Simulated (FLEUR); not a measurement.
System: Ga, space group I4/mmm (No. 139).

Structure:
```yaml
crystal:
  lattice:
    - [-1.38440, 1.38440, 2.31122]
    - [1.38440, -1.38440, 2.31122]
    - [1.38440, 1.38440, -2.31122]
  atoms:
    - { symbol: Ga, position: [0.00000, 0.00000, 0.00000] }
```

Calculation (FLEUR MaX-R8.1 (later development tree)): all-electron LAPW DFT, no spin polarisation; energies at scaled volumes of the given cell, shape and fractions fixed, counted from the fit's minimum, third-order Birch-Murnaghan fit. Level: SCAN.

- k mesh: 13×13×13
- occupations: Fermi–Dirac
- smearing width: 0.05 eV
- potentials: all electron
- program settings: basis FLAPW, kmax 4.14 1/bohr

Predict the energy against volume. The volume takes the values 16.66, 17.01, 17.72, 18.43, 18.78 Å³/atom.

A third-order Birch–Murnaghan fit gives V0 = 17.41 Å³/atom, B0 = 62.7 GPa and B′ = 5.4. The energy is 7.13 meV/atom at volume 16.66 Å³/atom and 17.86 meV/atom at 18.78 Å³/atom; the lowest computed point is at volume 17.72 Å³/atom (1.00 meV/atom).

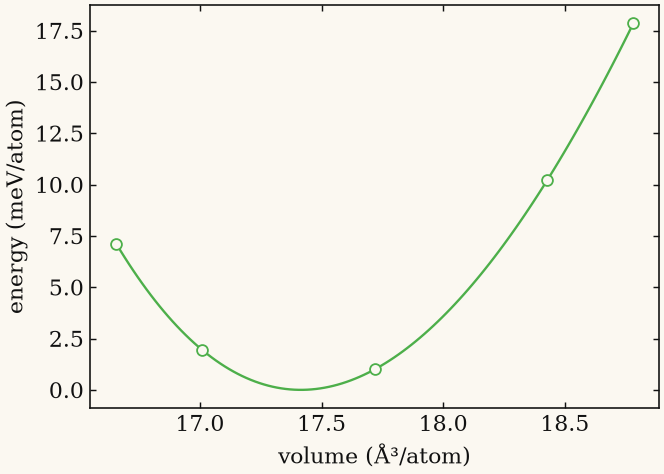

Limits of the calculation: shape and atomic fractions are frozen while scaling, which makes layered, chain and framework solids too stiff.
